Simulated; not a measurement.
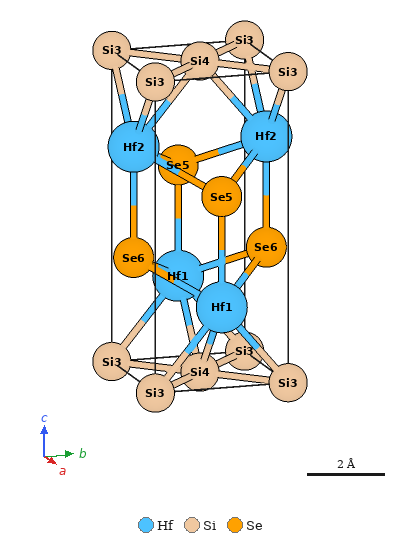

Fig. 1: The input geometry (ball-and-stick view of the cell of the calculation, seen slightly off an axis; atoms are numbered from 1 in the order of the input). An atom can appear more than once, as a periodic image.

Geometry relaxation of HfSiSe (part 1 of 2)

HfSiSe (6 atoms in the cell), computed with DFT PBEsol, scalar-relativistic, plane waves, PAW, no spin polarisation.

The structure derives from an entry of the Crystallography Open Database. It belongs to a series of runs on one base structure; here: the database's cell, atoms relaxed. Figures and captions count atoms from 1; the log counts them from 0 in places.

Input
```yaml
crystal:
  lattice:
    - [3.63, 0.0, 0.0]
    - [0.0, 3.63, 0.0]
    - [0.0, 0.0, 8.32]
  atoms:
    - { symbol: Hf, position: [0.0, 0.5, 0.259] }
    - { symbol: Hf, position: [0.5, 0.0, 0.741] }
    - { symbol: Si, position: [0.0, 0.0, 0.0] }
    - { symbol: Si, position: [0.5, 0.5, 0.0] }
    - { symbol: Se, position: [0.0, 0.5, 0.615] }
    - { symbol: Se, position: [0.5, 0.0, 0.385] }
basis:
  ecutwfc: 420
kpoints:
  mp_grid: { grid: [10, 10, 4] }
hamiltonian:
  xc: pbesol
scf:
  occupations: { method: gaussian, width: 0.1 }
output:
  forces: true
  stress: true
  eigenvalues: true
relax:
  adjacent_minimum: "off"
  f_tol: 0.01
  max_steps: 40
```

Hardware: 1 thread of Intel Xeon (Granite Rapids), 16 GiB of memory available, shared host.

Launch command:
```bash
dft run input.yaml --threads 1 --pin off --max-ram 2560MiB --backend cpu --events-out ev --progress --plain --runs-dir out
```

What the program printed
```
Warning: output.stress: scf.convergence.dr2_threshold = 1e-7 eV (the SCF's general default) is looser than the 6e-10 eV advised for a printed stress (1e-10 eV for each atom of the cell: 6). What an SCF threshold leaves in a stress goes as its square root, and in the free energy as the threshold itself, and one threshold admits the most on a small cell: of the crystals measured, under no hybrid functional and no lock of the moments, on runs that ended without the residual-converged pass, on stresses that held no estimate of that error, the worst erred by over 100 MPa in a component at 1e-7 eV an atom and by under 5 at 1e-10. Every solve of this run answers to scf.convergence.dr2_threshold, and the tensor of one is reported: a single SCF on the reported geometry and on this run's grids (its basis.xc_grid and basis.ecutrho_ratio typed), with scf.convergence.dr2_threshold at 6e-10 eV or tighter, prints it and tightens no other solve. Else set scf.convergence.dr2_threshold to 6e-10 eV or tighter. The threshold is an SCF's pass mark: one that does not reach it within its budget of iterations ends unconverged, or closes short of it on a stop that the run arms, and scf.convergence.dr2_threshold's page says what that costs each kind of run
Engine: dft, x86_64-unknown-linux-gnu
Pseudopotentials: kind: paw
Pseudopotential: Hf, paw, valence charge 26, recommended cutoff 420 eV (normal), Hf.paw
Pseudopotential: Si, paw, valence charge 4, recommended cutoff 420 eV (normal), Si.paw
Pseudopotential: Se, paw, valence charge 16, recommended cutoff 420 eV (normal), Se.paw
Functional definition: PBEsol
  exchange = pbesol_x
  correlation = pbesol_c
Crystal: 6 atoms, lattice volume = 109.632 Å³
Basis set: ecut = 420 eV, 2123 PW (Γ), exchange–correlation on 50×50×120 points (8 copies of the dense FFT grid, shifted against one another)
Bands: 56, of which v1, the nominal top of the filled ones, is band 46 counted from 1 (45 counted from 0)
Symmetry: 16 space group operations
Space group: P4/nmm (ITA 129), of the structure as read, at distance tolerance 4.8e-5 Å
k-points: 63 of 400
Non-local potential: Hf, projectors of the file, l = 0: 3, l = 1: 2, l = 2: 2, l = 3: 3
Non-local potential: Si, projectors of the file, l = 0: 2, l = 1: 2, l = 2: 2
Non-local potential: Se, projectors of the file, l = 0: 2, l = 1: 2, l = 2: 3, l = 3: 1
PAW form: soft (Blöchl's): semilocal exchange-correlation on the pseudo side does not see the compensation charge
PAW frozen core: Hf, regenerated for the run's functional, and the local potential with it (the file was generated under x = pbe(κ = 0.804, μ = 0.2195149727645171), c = pbe(β = 0.06672455060314922))
PAW frozen core: Si, regenerated for the run's functional, and the local potential with it (the file was generated under x = pbe(κ = 0.804, μ = 0.2195149727645171), c = pbe(β = 0.06672455060314922))
PAW frozen core: Se, regenerated for the run's functional, and the local potential with it (the file was generated under x = pbe(κ = 0.804, μ = 0.2195149727645171), c = pbe(β = 0.06672455060314922))
PAW one-centre angular grid: Hf, 590 points (default); XC on 64 Gauss nodes
PAW one-centre angular grid: Si, 110 points (default); XC on 64 Gauss nodes
PAW one-centre angular grid: Se, 590 points (default); XC on 64 Gauss nodes
Initial density: superposition of atomic densities (neutral atoms: chi_scale 0, normalization atom), corrected by the library's trained network
Initial wavefunctions: pseudopotential atomic-orbital guess
Functional: x = pbesol(κ = 0.804, μ = 0.12345679012345678), c = pbesol(β = 0.046)
SCF iter   1: F=—  HF=-43293.864096 eV  |F-HF|=—  |Δ(HF+E_count)|=         —  Δρ=5.76e-3  dr2=1.01e-1  ethr=1.77e-3  ⟨swp⟩=5.5  Hψ=11946  notcnv=0  defer=1
preconditioner: auto → Kerker (q_TF=auto, 2.650 Å⁻¹)  [metal: Δε(μ)=0.017 eV  Ē_g=11.964 eV  σ=0.100 eV  W_gap=0.10  n_scr=38 (ndim 8)  ℏωp=26.5 eV  f_vac=0.000  D(μ)=1.21/eV (n_scr^D=2)]
SCF iter   2: F=—  HF=-43293.852555 eV  |F-HF|=—  |Δ(HF+E_count)|=   1.15e-2  Δρ=3.03e-3  dr2=3.33e-2  ethr=1.10e-4  ⟨swp⟩=1.0  Hψ=4095  notcnv=0  defer=1
SCF iter   3: F=—  HF=-43293.849021 eV  |F-HF|=—  |Δ(HF+E_count)|=   3.53e-3  Δρ=8.32e-4  dr2=4.39e-3  ethr=3.62e-5  ⟨swp⟩=2.9  Hψ=5194  notcnv=0  defer=1
SCF iter   4: F=—  HF=-43293.848230 eV  |F-HF|=—  |Δ(HF+E_count)|=   7.90e-4  Δρ=5.23e-4  dr2=1.80e-3  ethr=4.77e-6  ⟨swp⟩=2.0  Hψ=5072  notcnv=0  defer=1
SCF iter   5: F=—  HF=-43293.847958 eV  |F-HF|=—  |Δ(HF+E_count)|=   2.72e-4  Δρ=2.45e-4  dr2=5.01e-4  ethr=1.96e-6  ⟨swp⟩=2.0  Hψ=4662  notcnv=0  defer=17
SCF iter   6: F=—  HF=-43293.847860 eV  |F-HF|=—  |Δ(HF+E_count)|=   9.88e-5  Δρ=1.43e-4  dr2=3.13e-5  ethr=5.45e-7  ⟨swp⟩=2.0  Hψ=4731  notcnv=0  defer=28
SCF iter   7: F=—  HF=-43293.847862 eV  |F-HF|=—  |Δ(HF+E_count)|=   2.22e-6  Δρ=4.71e-5  dr2=8.00e-6  ethr=3.40e-8  ⟨swp⟩=2.0  Hψ=6194  notcnv=0  defer=47
SCF iter   8: F=-43293.847860 eV  HF=-43293.847860 eV  |F-HF|=1.07e-7  |Δ(HF+E_count)|=   1.67e-6  Δρ=1.14e-5  dr2=2.77e-7  ethr=2.72e-9  ⟨swp⟩=8.7  Hψ=15735  notcnv=0
SCF 1 converged in 8 iterations: F = -43293.847860 eV  dr2 = 2.77e-7
  greatest PAW one-centre occupation: 1.000 electrons in one spin orbital (limit 2), on the Se atom at site 5 (counted from 0), in its partial waves of l = 2
relax step   1: F+E_penalty+E_count = -43293.84785998 eV  Δ(F+E_penalty+E_count) = +0.000e0 eV  max|allowed force component| = 4.036e-1 eV/Å  Δτ_max = 0.0000 Å  (8 SCF iters, dr2 threshold 2.50e-6 eV, accepted)
Initial density: handed on by an earlier stage of this run
Initial wavefunctions: those handed on with the density
iter 1 solved again at ethr=5.52e-4 eV; its pass at ethr=3.10e-3 eV (dr2=5.08e-1 eV) is discarded
SCF iter   1: F=—  HF=-43293.966407 eV  |F-HF|=—  |Δ(HF+E_count)|=         —  Δρ=2.36e-2  dr2=5.08e-1  ethr=5.52e-4  ⟨swp⟩=1.0  Hψ=12655  notcnv=0  defer=106
preconditioner: auto → Kerker (q_TF=auto, 2.650 Å⁻¹)  [metal: Δε(μ)=0.084 eV  Ē_g=11.961 eV  σ=0.100 eV  W_gap=0.43  n_scr=38 (ndim 8)  ℏωp=26.5 eV  f_vac=0.001  D(μ)=0.66/eV (n_scr^D=2)]
SCF iter   2: F=—  HF=-43293.823705 eV  |F-HF|=—  |Δ(HF+E_count)|=   1.43e-1  Δρ=1.26e-2  dr2=1.64e-1  ethr=5.52e-4  ⟨swp⟩=2.0  Hψ=4170  notcnv=0  defer=106
SCF iter   3: F=—  HF=-43293.767283 eV  |F-HF|=—  |Δ(HF+E_count)|=   5.64e-2  Δρ=1.96e-3  dr2=4.68e-3  ethr=1.79e-4  ⟨swp⟩=2.0  Hψ=6566  notcnv=0  defer=106
SCF iter   4: F=—  HF=-43293.767832 eV  |F-HF|=—  |Δ(HF+E_count)|=   5.48e-4  Δρ=5.02e-4  dr2=4.70e-4  ethr=5.09e-6  ⟨swp⟩=2.0  Hψ=5249  notcnv=0  defer=149
SCF iter   5: F=—  HF=-43293.767682 eV  |F-HF|=—  |Δ(HF+E_count)|=   1.50e-4  Δρ=2.63e-4  dr2=1.06e-4  ethr=5.11e-7  ⟨swp⟩=2.0  Hψ=6286  notcnv=0  defer=171
SCF iter   6: F=—  HF=-43293.767646 eV  |F-HF|=—  |Δ(HF+E_count)|=   3.57e-5  Δρ=1.27e-4  dr2=2.97e-5  ethr=1.16e-7  ⟨swp⟩=2.0  Hψ=6261  notcnv=0  defer=174
SCF iter   7: F=—  HF=-43293.767643 eV  |F-HF|=—  |Δ(HF+E_count)|=   3.53e-6  Δρ=6.02e-5  dr2=1.05e-5  ethr=1.11e-8  ⟨swp⟩=10.1  Hψ=16489  notcnv=0
SCF iter   8: F=-43293.767641 eV  HF=-43293.767643 eV  |F-HF|=2.20e-6  |Δ(HF+E_count)|=   2.57e-7  Δρ=2.07e-5  dr2=2.92e-6  ethr=1.11e-8  ⟨swp⟩=5.0  Hψ=13025  notcnv=0
SCF 2 converged in 8 iterations: F = -43293.767641 eV  dr2 = 2.92e-6
relax step   2: F+E_penalty+E_count = -43293.76764072 eV  Δ(F+E_penalty+E_count) = +8.022e-2 eV  max|allowed force component| = 7.029e-1 eV/Å  Δτ_max = 0.1912 Å  (8 SCF iters, dr2 threshold 1.02e-5 eV, rejected (line search))
SCF iter   1: F=—  HF=-43293.989921 eV  |F-HF|=—  |Δ(HF+E_count)|=         —  Δρ=1.70e-2  dr2=2.70e-1  ethr=2.74e-3  ⟨swp⟩=4.0  Hψ=7772  notcnv=0  defer=46
preconditioner: auto → Kerker (q_TF=auto, 2.650 Å⁻¹)  [metal: Δε(μ)=0.021 eV  Ē_g=11.939 eV  σ=0.100 eV  W_gap=0.12  n_scr=38 (ndim 8)  ℏωp=26.5 eV  f_vac=0.000  D(μ)=0.98/eV (n_scr^D=2)]
SCF iter   2: F=—  HF=-43293.912200 eV  |F-HF|=—  |Δ(HF+E_count)|=   7.77e-2  Δρ=9.01e-3  dr2=8.58e-2  ethr=2.94e-4  ⟨swp⟩=2.0  Hψ=4653  notcnv=0  defer=196
SCF iter   3: F=—  HF=-43293.881904 eV  |F-HF|=—  |Δ(HF+E_count)|=   3.03e-2  Δρ=1.36e-3  dr2=2.08e-3  ethr=9.33e-5  ⟨swp⟩=2.0  Hψ=6530  notcnv=0  defer=196
SCF iter   4: F=—  HF=-43293.882496 eV  |F-HF|=—  |Δ(HF+E_count)|=   5.92e-4  Δρ=6.04e-4  dr2=5.07e-4  ethr=2.26e-6  ⟨swp⟩=2.0  Hψ=6103  notcnv=0  defer=196
SCF iter   5: F=—  HF=-43293.882012 eV  |F-HF|=—  |Δ(HF+E_count)|=   4.84e-4  Δρ=2.35e-4  dr2=1.07e-4  ethr=5.51e-7  ⟨swp⟩=2.0  Hψ=6229  notcnv=0  defer=196
SCF iter   6: F=—  HF=-43293.881995 eV  |F-HF|=—  |Δ(HF+E_count)|=   1.74e-5  Δρ=1.17e-4  dr2=3.47e-5  ethr=1.16e-7  ⟨swp⟩=2.0  Hψ=6051  notcnv=0  defer=196
SCF iter   7: F=—  HF=-43293.881976 eV  |F-HF|=—  |Δ(HF+E_count)|=   1.86e-5  Δρ=4.74e-5  dr2=8.15e-6  ethr=3.77e-8  ⟨swp⟩=2.7  Hψ=6574  notcnv=0  defer=198
SCF iter   8: F=—  HF=-43293.881976 eV  |F-HF|=—  |Δ(HF+E_count)|=   4.13e-7  Δρ=1.42e-5  dr2=1.75e-6  ethr=8.86e-9  ⟨swp⟩=2.0  Hψ=3813  notcnv=0  defer=198
SCF iter   9: F=—  HF=-43293.881976 eV  |F-HF|=—  |Δ(HF+E_count)|=   2.23e-7  Δρ=4.82e-6  dr2=1.30e-7  ethr=1.90e-9  ⟨swp⟩=2.0  Hψ=3918  notcnv=0  defer=198
SCF iter  10: F=-43293.881976 eV  HF=-43293.881976 eV  |F-HF|=2.15e-9  |Δ(HF+E_count)|=   1.73e-8  Δρ=1.48e-6  dr2=3.69e-9  ethr=1.09e-10  ⟨swp⟩=9.2  Hψ=13095  notcnv=0
SCF 3 converged in 10 iterations: F = -43293.881976 eV  dr2 = 3.69e-9
relax step   3: F+E_penalty+E_count = -43293.88197551 eV  Δ(F+E_penalty+E_count) = -3.412e-2 eV  max|allowed force component| = 4.415e-2 eV/Å  Δτ_max = 0.0545 Å  (10 SCF iters, accepted)
SCF iter   1: F=—  HF=-43293.882682 eV  |F-HF|=—  |Δ(HF+E_count)|=         —  Δρ=9.24e-4  dr2=7.65e-4  ethr=8.27e-6  ⟨swp⟩=2.0  Hψ=6086  notcnv=0  defer=173
preconditioner: auto → Kerker (q_TF=auto, 2.650 Å⁻¹)  [metal: Δε(μ)=0.026 eV  Ē_g=11.949 eV  σ=0.100 eV  W_gap=0.15  n_scr=38 (ndim 8)  ℏωp=26.5 eV  f_vac=0.000  D(μ)=0.96/eV (n_scr^D=2)]
SCF iter   2: F=—  HF=-43293.882461 eV  |F-HF|=—  |Δ(HF+E_count)|=   2.21e-4  Δρ=4.87e-4  dr2=2.38e-4  ethr=8.31e-7  ⟨swp⟩=1.5  Hψ=4167  notcnv=0  defer=173
SCF iter   3: F=—  HF=-43293.882378 eV  |F-HF|=—  |Δ(HF+E_count)|=   8.33e-5  Δρ=7.16e-5  dr2=5.83e-6  ethr=2.59e-7  ⟨swp⟩=2.0  Hψ=6093  notcnv=0  defer=173
SCF iter   4: F=—  HF=-43293.882364 eV  |F-HF|=—  |Δ(HF+E_count)|=   1.39e-5  Δρ=2.85e-5  dr2=1.12e-6  ethr=6.33e-9  ⟨swp⟩=2.0  Hψ=6107  notcnv=0  defer=173
SCF iter   5: F=—  HF=-43293.882363 eV  |F-HF|=—  |Δ(HF+E_count)|=   1.30e-6  Δρ=1.20e-5  dr2=2.43e-7  ethr=1.22e-9  ⟨swp⟩=2.1  Hψ=6245  notcnv=0  defer=173
SCF iter   6: F=-43293.882363 eV  HF=-43293.882363 eV  |F-HF|=2.24e-8  |Δ(HF+E_count)|=   8.16e-9  Δρ=4.91e-6  dr2=4.25e-8  ethr=1.32e-10  ⟨swp⟩=8.9  Hψ=15338  notcnv=0
SCF 4 converged in 6 iterations: F = -43293.882363 eV  dr2 = 4.25e-8
relax step   4: F+E_penalty+E_count = -43293.88236263 eV  Δ(F+E_penalty+E_count) = -3.871e-4 eV  max|allowed force component| = 9.266e-4 eV/Å  Δτ_max = 0.0072 Å  (6 SCF iters, dr2 threshold 1.22e-7 eV, accepted)
iter 1 solved again at ethr=4.61e-11 eV; its pass at ethr=3.10e-3 eV (dr2=4.24e-8 eV) is discarded
SCF iter   1: F=—  HF=-43293.882381 eV  |F-HF|=—  |Δ(HF+E_count)|=         —  Δρ=4.94e-6  dr2=4.25e-8  ethr=4.61e-11  ⟨swp⟩=1.0  Hψ=8694  notcnv=0
preconditioner: auto → Kerker (q_TF=auto, 2.650 Å⁻¹)  [metal: Δε(μ)=0.028 eV  Ē_g=11.949 eV  σ=0.100 eV  W_gap=0.16  n_scr=38 (ndim 8)  ℏωp=26.5 eV  f_vac=0.000  D(μ)=0.96/eV (n_scr^D=2)]
SCF iter   2: F=-43293.882363 eV  HF=-43293.882363 eV  |F-HF|=5.69e-9  |Δ(HF+E_count)|=   1.83e-5  Δρ=3.54e-6  dr2=2.37e-8  ethr=4.61e-11  ⟨swp⟩=4.6  Hψ=12364  notcnv=0
SCF 5 converged in 2 iterations: F = -43293.882363 eV  dr2 = 2.37e-8
relax step   5: F+E_penalty+E_count = -43293.88236264 eV  Δ(F+E_penalty+E_count) = -1.494e-8 eV  max|allowed force component| = 9.126e-4 eV/Å  Δτ_max = 0.0000 Å  (2 SCF iters, accepted)
```

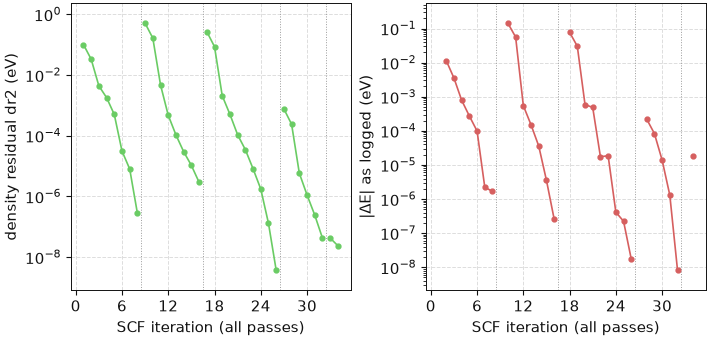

Fig. 2: Convergence of the self-consistent field: density residual dr2 and size of the energy change against the SCF iteration. The dotted lines part the SCF passes of the relaxation: geometry steps, rejected trials and re-solves on a re-selected basis. The 5 passes take 2 to 10 iterations each, 34 in all.
